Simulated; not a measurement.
**GeH3F: geometry relaxation**

- system: GeH3F
- method: RKS PBE0-D4/def2-TZVP

Figures and captions count atoms from 1; the log counts them from 0 in places.

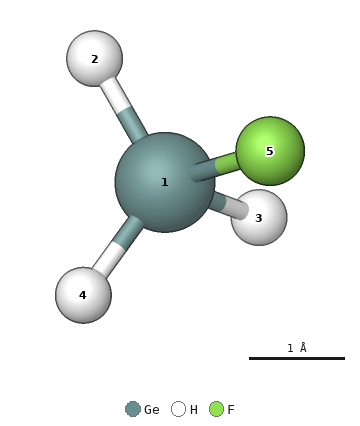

**Figure 1.** The input geometry (ball-and-stick view, seen at a tilt; atoms are numbered from 1 in the order of the input). Sticks mark near contacts.

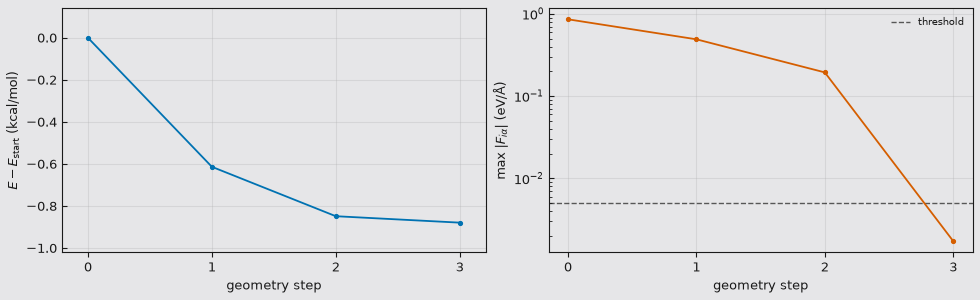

**Figure 2.** Progress of the relaxation, step by step (the first geometry is step 0 here and step 1 in the log).

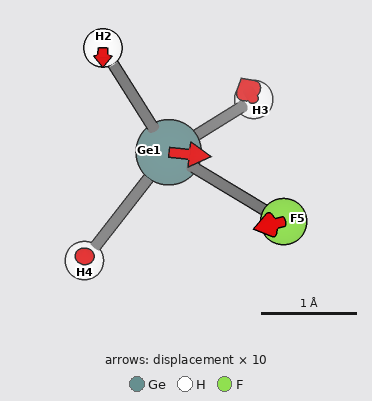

**Figure 3.** The starting structure with the displacements as red arrows, magnified 10 times (ball-and-stick view, seen at a tilt). The two geometries are laid on each other by the best rigid fit. Ge1 moves most after the best rigid fit: 0.046 Å. By element the largest moves are Ge 0.046 Å, H 0.041 Å, F 0.038 Å. Distances before and after: Ge1–F5 1.780 → 1.742 Å, Ge1–H2 1.524 → 1.533 Å, Ge1–H4 1.526 → 1.533 Å. Among the angles that change: H3–Ge1–F5 101.2° → 106.2°, H2–Ge1–H4 116.3° → 112.5°. The energy falls by 0.88 kcal/mol in 3 geometry steps. Largest force component: 0.86 eV/Å at the start, 0.0017 eV/Å at the end. (Atoms are counted from 1 in the order of the input.)

The input and output of the run follow.

## Input file
```yaml
crystal:
  periodic: [false, false, false]
  atoms:
    - {symbol: Ge, position_ang: [-1.090429, -1.097707, -0.253911]}
    - {symbol: H, position_ang: [-0.547612, -0.824096, -1.651360]}
    - {symbol: H, position_ang: [-1.642719, -2.523322, -0.101755]}
    - {symbol: H, position_ang: [-2.042324, -0.051803, 0.318062]}
    - {symbol: F, position_ang: [0.316247, -1.152601, 0.835250]}
basis:
  gaussian: {orbitals: def2-TZVP}
hamiltonian: {xc: pbe0, dispersion: d4}
relax: {f_tol: 0.005, max_steps: 200}
```

Run as:
```bash
dft run in.yaml --threads 8 --pin off --events-out ev --progress --plain --max-ram 19148MiB
```

## Output
```
Functional definition: PBE0
  name "PBE0"
  cite "Adamo & Barone, J. Chem. Phys. 110, 6158 (1999) doi:10.1063/1.478522"
  cite "Perdew, Burke & Ernzerhof, Phys. Rev. Lett. 77, 3865 (1996) doi:10.1103/PhysRevLett.77.3865"
  parent pbe
  parameter a = 0.25
  parameter kappa = 0.804
  parameter beta = 0.06672455060314922
  exchange = (1 - a)*pbe_x(kappa = kappa, mu = beta*pi^2/3) + a*exact_x
  correlation = pbe_c(beta = beta)
689 factors; their error is unknown
mean field evaluation 1: about -59273.9036 eV, gradient 3.7e1 eV
mean field evaluation 2: about -59269.5387 eV, gradient 6.7e1 eV
mean field evaluation 4: about -59275.7085 eV, gradient 2.0e0 eV
mean field evaluation 8: about -59275.7110 eV, gradient 2.1e-2 eV
mean field -59275.99313656 eV, -2178.3525690573 hartree, gradient 6.5e-5 eV, S^2 0.000000; 0 other end points of the search recorded, 0 dependent functions left out
the calculation of the forces begins
reference -59275.99315977 eV, -2178.3525699103 hartree; 22, 22 occupied and 75, 75 virtual orbitals, 689 factors
relax step   1: F+E_penalty+E_count = -59276.03313435 eV  Δ(F+E_penalty+E_count) = +0.000e0 eV  max|allowed force component| = 8.576e-1 eV/Å  Δτ_max = 0.0000 Å  (23 SCF iters, accepted)
these checks for a lower state are left out or cut short: starts, cluster_reference, orbital_swaps, neighbouring_geometries, increment
689 factors; their error is unknown
mean field evaluation 16: about -59275.7091 eV, gradient 4.1e0 eV
mean field -59276.01968317 eV, -2178.3535446273 hartree, gradient 9.0e-6 eV, S^2 0.000000; 0 other end points of the search recorded, 0 dependent functions left out
the calculation of the forces begins
reference -59276.01970652 eV, -2178.3535454855 hartree; 22, 22 occupied and 75, 75 virtual orbitals, 689 factors
relax step   2: F+E_penalty+E_count = -59276.05973490 eV  Δ(F+E_penalty+E_count) = -2.660e-2 eV  max|allowed force component| = 4.898e-1 eV/Å  Δτ_max = 0.0643 Å  (26 SCF iters, accepted)
these checks for a lower state are left out or cut short: starts, cluster_reference, orbital_swaps, neighbouring_geometries, increment
689 factors; their error is unknown
mean field -59276.02978324 eV, -2178.3539157979 hartree, gradient 2.4e-5 eV, S^2 0.000000; 0 other end points of the search recorded, 0 dependent functions left out
the calculation of the forces begins
reference -59276.02980648 eV, -2178.3539166522 hartree; 22, 22 occupied and 75, 75 virtual orbitals, 689 factors
relax step   3: F+E_penalty+E_count = -59276.06992096 eV  Δ(F+E_penalty+E_count) = -1.019e-2 eV  max|allowed force component| = 1.942e-1 eV/Å  Δτ_max = 0.0323 Å  (26 SCF iters, accepted)
these checks for a lower state are left out or cut short: starts, cluster_reference, orbital_swaps, neighbouring_geometries, increment
689 factors; their error is unknown
mean field evaluation 32: about -59276.0311 eV, gradient 1.3e-1 eV
mean field -59276.03112862 eV, -2178.3539652397 hartree, gradient 2.0e-5 eV, S^2 0.000000; 0 other end points of the search recorded, 0 dependent functions left out
the calculation of the forces begins
reference -59276.03115189 eV, -2178.3539660949 hartree; 22, 22 occupied and 75, 75 virtual orbitals, 689 factors
relax step   4: F+E_penalty+E_count = -59276.07124820 eV  Δ(F+E_penalty+E_count) = -1.327e-3 eV  max|allowed force component| = 1.731e-3 eV/Å  Δτ_max = 0.0108 Å  (27 SCF iters, accepted)
689 factors; their error is unknown
mean field -59276.03112862 eV, -2178.3539652397 hartree, gradient 2.0e-5 eV, S^2 0.000000; 1 other end points of the search recorded, 0 dependent functions left out
the calculation of the forces begins
reference -59276.03115189 eV, -2178.3539660949 hartree; 22, 22 occupied and 75, 75 virtual orbitals, 689 factors
Total energy: -59276.07127147 eV, -2178.3554404624 hartree
Atom 0 at    -1.074191    -1.130654    -0.225616 Å, force     0.001731     0.000184     0.001191 eV/Å
Atom 1 at    -0.553907    -0.814553    -1.632771 Å, force    -0.000986     0.000026    -0.000380 eV/Å
Atom 2 at    -1.673091    -2.538358    -0.123937 Å, force    -0.000793    -0.000038    -0.000582 eV/Å
Atom 3 at    -2.022625    -0.049657     0.305996 Å, force    -0.000684    -0.000119    -0.000803 eV/Å
Atom 4 at     0.316977    -1.116307     0.822614 Å, force     0.000733    -0.000053     0.000574 eV/Å
Dipole moment:    -0.353344    -0.003643    -0.266242 e Å
```

## Trajectory as extended XYZ (Å, eV, eV/Å), 4 frames, from step=1 to step=4
```
5
Properties=species:S:1:pos:R:3:forces:R:3 step=1 energy=-59276.03313
Ge   -1.0904   -1.0977   -0.2539    0.7502  -0.5798   0.8576
H    -0.5476   -0.8241   -1.6514    0.0095   0.1345  -0.0973
H    -1.6427   -2.5233   -0.1018   -0.1148   0.0739  -0.1387
H    -2.0423   -0.0518    0.3181   -0.0128   0.1557  -0.0526
F     0.3162   -1.1526    0.8353   -0.6321   0.2158  -0.5690
5
Properties=species:S:1:pos:R:3:forces:R:3 step=2 energy=-59276.05974
Ge   -1.0837   -1.1464   -0.2258    0.4863   0.1579   0.3099
H    -0.5548   -0.8059   -1.6219   -0.0031  -0.0636  -0.0538
H    -1.6900   -2.5546   -0.1320    0.0677   0.0623   0.0342
H    -2.0109   -0.0456    0.2996   -0.0611  -0.0450   0.0326
F     0.3326   -1.0971    0.8264   -0.4898  -0.1116  -0.3229
5
Properties=species:S:1:pos:R:3:forces:R:3 step=3 energy=-59276.06992
Ge   -1.0766   -1.1308   -0.2273   -0.1106   0.0077  -0.0909
H    -0.5495   -0.8147   -1.6307   -0.0184   0.0036  -0.0306
H    -1.6700   -2.5386   -0.1213   -0.0311  -0.0255  -0.0141
H    -2.0193   -0.0495    0.3095   -0.0341   0.0141  -0.0115
F     0.3085   -1.1159    0.8160    0.1942   0.0001   0.1471
5
Properties=species:S:1:pos:R:3:forces:R:3 step=4 energy=-59276.07125
Ge   -1.0742   -1.1307   -0.2256    0.0017   0.0002   0.0012
H    -0.5539   -0.8146   -1.6328   -0.0010   0.0000  -0.0004
H    -1.6731   -2.5384   -0.1239   -0.0008   0.0000  -0.0006
H    -2.0226   -0.0497    0.3060   -0.0007  -0.0001  -0.0008
F     0.3170   -1.1163    0.8226    0.0007  -0.0001   0.0006
```

## Key numbers

- outcome: converged
- total energy: −59276.0713 eV
- mean-field energy: −59276.0312 eV
- dispersion energy: −0.0401 eV
- SCF solution under orbital rotations: stable
- largest force (length of the vector) at the end: 0.002 eV/Å
- dipole moment: 2.13 D
- hardware: 8 threads of Intel Xeon @ 2.50GHz, 54 GiB of memory available, shared host
- wall time: 2 s (CPU time 11 s)
- peak memory: 0.47 GiB
